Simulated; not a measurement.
# O_i (6-fold void) (0) in a 96-atom cell of HfO2 (P2_1/c), part 2 of 2

Wanted: the geometry of O_i (6-fold void) at charge 0 in HfO2 (P2_1/c), and the states that it brings. We take a cell of 96 host atoms with 1 O put in.

Plane-wave PAW DFT, r2SCAN; relaxation and single points of a defect supercell.

So far. Step 2 (Relaxation, r2SCAN): Among the atoms that came to bonding distance: O22–O97 1.48 Å (from 2.13).

**3. Levels and charges at this geometry**

Level of this step: plane-wave PAW DFT, r2SCAN; single point of a neutral defect supercell on the structure relaxed with r2SCAN; PAW set soft_1.

Defect states can disperse in a cell of this size, so the energy is taken again at a 2×2×2 shifted mesh, on the relaxed structure. This run also reports how far each state near the gap is spread.

The sampling is now a 2×2×2 shifted mesh.

q0.point/input.yaml

```yaml
crystal:
  checkpoint: "../q0.relax.run"
  host: checkpoint
basis:
  ecutwfc: 500
  xc_grid: 2
hamiltonian:
  xc: r2scan
  pseudopotentials: { kind: paw, paw: { folder: soft_1 } }
kpoints:
  mp_grid: { grid: [2, 2, 2], shift: [0.5, 0.5, 0.5] }
scf:
  occupations: { method: fermi_dirac, width: 0.01 }
  max_iter: 100
output:
  forces: true
  eigenvalues: true
  charged_corrections:
    epsilon: [[5.04, 0.0, 0.14], [0.0, 5.07, 0.0], [0.14, 0.0, 4.75]]
    static_epsilon: [[20.65, 0.0, 1.35], [0.0, 18.84, 0.0], [1.35, 0.0, 15.26]]
    defect_position: [0.434648, 0.235182, 0.483403]
  eigenstates: { localisation: true }
  populations: true
  band_densities: [{ bands: [v1, v1] }, { bands: [c1, c1] }]
  write_density: true
  write_potential: true
  volumetric_format: npy
checkpoint:
  read: "../q0.relax.run"
  write: "../q0.point.run"
  compress: false
  write_wavefunctions: false
  write_every: 100000
```

Command:

```bash
$ dft run input.yaml --threads 5 --pin off --max-ram 37683MiB --backend cuda --events-out ev --progress --plain --runs-dir out
```

Numbers of over 12 decimals in the logs are rounded to 6 here.

Output:

```text
[...]
crystal.checkpoint: the structure is that of <dir>, a `relax` run, at its step 18: its result, under r2scan at a charge of 0 e; 97 atoms read, 0 with a starting moment; crystal.structure_sha256 for this input is
[...]
GPU FFT provider: cuFFT
GPU libraries: cuBLAS 13.8.2, cuFFT 12.4.0, cuSOLVER 12.3.4
Crystal: 97 atoms, lattice volume = 1107.655 Å³
Basis set: ecut = 500 eV, 28081 PW (Γ), exchange–correlation on 150×160×160 points (8 copies of the dense FFT grid, shifted against one another)
Bands: 734, of which v1, the nominal top of the filled ones, is band 611 counted from 1 (610 counted from 0)
Symmetry: 1 space group operations
[...]
k-points: 4 of 8 (time reversal used)
[...]
GPU buffer pool allocated for 480000 grid points (all kernels)
[...]
SCF iter   4: F=-540633.357566 eV  HF=-540633.357566 eV  |F-HF|=6.40e-9  |Δ(HF+E_count)|=   4.07e-9  Δρ=1.88e-6  dr2=2.76e-8  dr2_τ=2.89e-9  ethr=8.18e-12  ⟨swp⟩=11.5  Hψ=31454  notcnv=0
SCF 1 converged in 4 iterations: F = -540633.357566 eV  dr2 = 2.76e-8
[...]
SCF converged after 4 iterations
Free energy (F): -540633.357566 eV
[...]
Internal energy: -540633.357566 eV  (E = F + TS)
E sigma→0 (E₀):  -540633.357566 eV
Fermi energy:    15.043184 eV
[...]
--- Forces (eV/Å), atoms counted from 1 ---
  atom   1  Hf     0.00631903     0.00091907    -0.00338288
  atom   2  Hf     0.00796926     0.00180759    -0.00451612
  [... 2 atoms left out ...]
  atom   5  O     -0.00417082    -0.00021412     0.00680284
  [... 5 atoms left out ...]
  atom  11  O     -0.00167915    -0.00746950    -0.00463126
  [... 3 atoms left out ...]
  atom  15  Hf    -0.00519085    -0.00103676    -0.00724944
  [... 3 atoms left out ...]
  atom  19  O     -0.00004510    -0.00288540     0.00646282
  [... 2 atoms left out ...]
  atom  22  O      0.00321888    -0.00634400    -0.00238364
  [... 26 atoms left out ...]
  atom  49  Hf    -0.01001026     0.00497818    -0.00472566
  [... 10 atoms left out ...]
  atom  60  O     -0.00091959     0.00216876     0.00482109
  [... 8 atoms left out ...]
  atom  69  O      0.00420791     0.00168621     0.00113647
  [... 27 atoms left out ...]
  atom  97  O     -0.00148504     0.00315244     0.00817245
  max |Σ_I F_I| component: 2.95e-3 eV/Å
--- Band table (eV) ---
[...]
[... further k-points left out ...]
--- Löwdin populations: 97 sites ---
  site symbol       q [e]
     0     Hf     24.4913
     1     Hf     24.4875
  [... 2 atoms left out ...]
     4      O      6.7277
  [... 5 atoms left out ...]
    10      O      6.6696
  [... 3 atoms left out ...]
    14     Hf     24.5080
  [... 3 atoms left out ...]
    18      O      6.7203
  [... 2 atoms left out ...]
    21      O      6.3753
  [... 26 atoms left out ...]
    48     Hf     24.4934
  [... 10 atoms left out ...]
    59      O      6.6845
  [... 8 atoms left out ...]
    68      O      6.6712
  [... 27 atoms left out ...]
    96      O      6.3394
  spilling = 0.002704 (of n_electrons = 1222.000000)
--- Band densities, each state counted as filled ---
  window                                       electrons  max residual (eV)  cut levels
  bands: [v1, v1]                               2.000000            6.9e-10           0
  bands: [c1, c1]                               2.000000             2.3e-4           0
```

Wall time 18 s (1 × NVIDIA H100 80GB HBM3 with 5 threads of AMD EPYC 7R13 (Zen 3), shared host); peak memory 4 GiB; 69 s of CPU time.

Under r2SCAN at a 2×2×2 shifted mesh the largest force component on this structure is 0.01 eV/Å.

From eigenstates.tsv, first k-point; energies on the run's zero. The participation number counts the atoms that a state is spread over, of 97; bands count from 0.

| spin | band | energy (eV) | occupation | participation | largest share on | share |
| --- | --- | --- | --- | --- | --- | --- |
| both | 605 | 12.280 | 2.00 | 53.0 | O11 | 0.04 |
| both | 606 | 12.331 | 2.00 | 38.6 | O70 | 0.05 |
| both | 607 | 12.383 | 2.00 | 20.5 | O93 | 0.17 |
| both | 608 | 12.526 | 2.00 | 21.0 | O11 | 0.07 |
| both | 609 | 12.581 | 2.00 | 22.3 | O70 | 0.06 |
| both | 610 | 12.760 | 2.00 | 8.6 | O22 | 0.22 |
| both | 611 | 17.329 | 0.00 | 6.2 | O22 | 0.28 |
| both | 612 | 17.474 | 0.00 | 65.1 | Hf4 | 0.03 |
| both | 613 | 17.555 | 0.00 | 65.4 | Hf74 | 0.03 |
| both | 614 | 17.685 | 0.00 | 62.7 | Hf13 | 0.04 |
| both | 615 | 17.807 | 0.00 | 53.2 | Hf27 | 0.05 |

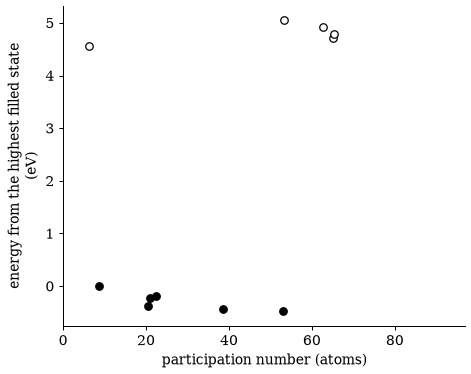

States next to the filling edge at the first k-point: energy against spread. Filled marks are occupied, open marks empty.

Under r2SCAN at the first k-point of a 2×2×2 shifted mesh, the highest filled state is spread over 9 of 97 atoms, and the lowest empty one, 4.57 eV above it, is spread over 6 of 97 atoms.

Löwdin populations of the atoms near the centre, and their excess over far atoms of the same element, which can also hold differences between inequivalent host sites (the log counts sites from 0):

| atom | distance from the centre (Å) | electrons | excess |
| --- | --- | --- | --- |
| O97 | 1.55 | 6.339 | -0.360 |
| O60 | 2.01 | 6.684 | -0.015 |
| O19 | 2.04 | 6.720 | 0.020 |
| Hf15 | 2.08 | 24.508 | 0.014 |
| O11 | 2.14 | 6.670 | -0.030 |
| O69 | 2.30 | 6.671 | -0.029 |
| O5 | 2.55 | 6.728 | 0.028 |
| Hf49 | 2.69 | 24.493 | 0.000 |

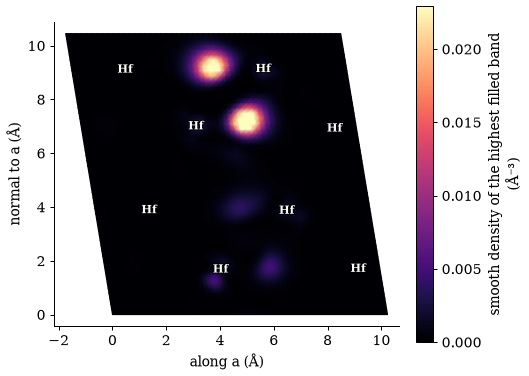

Smooth density of the highest filled band in the ac plane at fractional y = 0.235, through the centre, with atoms of Hf within 0.45 Å of it.

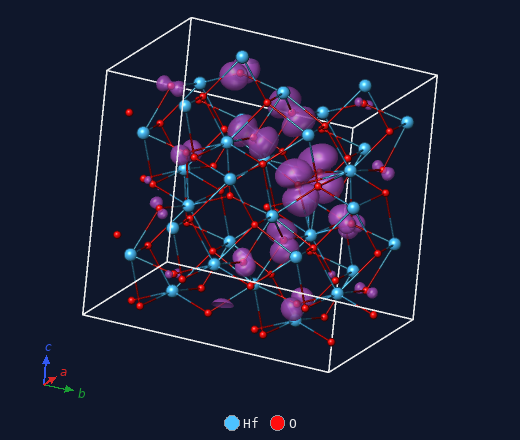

Surface of smooth density of the highest filled band = 0.019 Å⁻³, which holds about 70 % of the integral of its size. Bonds to atoms that aren't drawn are left out.

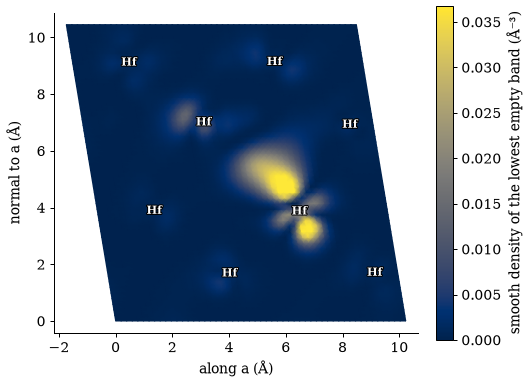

Smooth density of the lowest empty band in the ac plane at fractional y = 0.235, through the centre, with atoms of Hf within 0.45 Å of it.

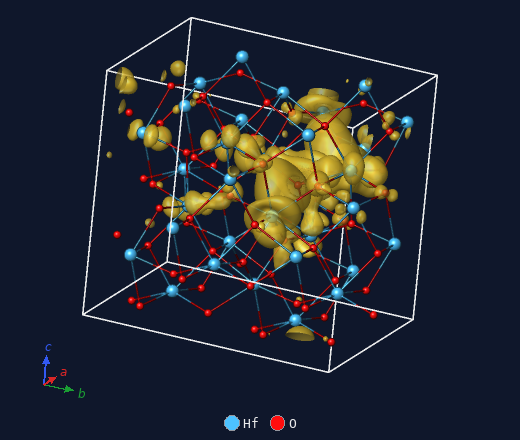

Surface of smooth density of the lowest empty band = 0.0054 Å⁻³, which holds about 70 % of the integral of its size. Bonds to atoms that aren't drawn are left out.

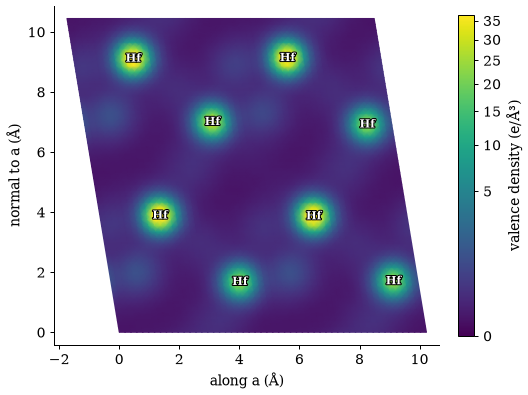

Valence density in the ac plane at fractional y = 0.235, through the centre, with atoms of Hf within 0.45 Å of it. It is the smooth field of the valence electrons, not physical close to the nuclei. The colour scale is stretched toward low values.

**4. What came out**

* charge: 0
* total moment: none, the run has no spin polarisation
* energy gained in the first finished relaxation of this state as set up: 5.85 eV, from the start as set up
* largest displacement from the places given at the start: 1.55 Å
* neighbours of O97: O 1.48, Hf 2.16, Hf 2.22, Hf 2.26, O 2.40, O 2.60, O 2.62, O 2.63, O 2.64 Å
* highest filled state at the first k-point: spread over 9 of 97 atoms
* lowest empty state at the first k-point: 4.57 eV above it, spread over 6 of 97 atoms

In words: At charge 0 the cell relaxes by 5.85 eV from its start (a figure that depends in part on that start) in its first finished relaxation; after the last one (r2SCAN) atoms stand up to 1.55 Å from the places given at the start; at the first k-point the highest filled state is spread over 9 of 97 atoms and the lowest empty one lies 4.57 eV above it. place-levels (r2SCAN) holds charge 0 at 0 μB (lowest) and 2 μB (0.90 eV over the lowest), and puts (+1/0) at 0.27 eV and (0/−1) at 1.93 eV (no change of the lowest state) above the valence top, with a gap of 4.60 eV. The energy fell by 5.847 eV from the randomly displaced start; against the sites as typed, O97 ends farthest off, by 1.55 Å. O97 ends 1.55 Å from where it was put, so the defect's name tells the start alone. What this leaves open: r2SCAN makes the gap too small and tends to spread out bound carriers; spin–orbit coupling, which can matter with heavy atoms, is left out.

[Logs are printed without paths, hosts, clocks, repeated set-up lines and the standing remarks that a program may print on its own settings, such as how far it seeks lower states.]

[Hosts, paths, dates, database ids (printed as entryN), source tags and the programs' standing remarks are cut or masked in the printed files.]

[A defect's name tells the site on which it was built; relaxed atoms can leave that site.]

[For some hosts the program warned that the k-mesh of the response run may be too coarse for force constants and the static dielectric constant; such warnings are not shown here.]
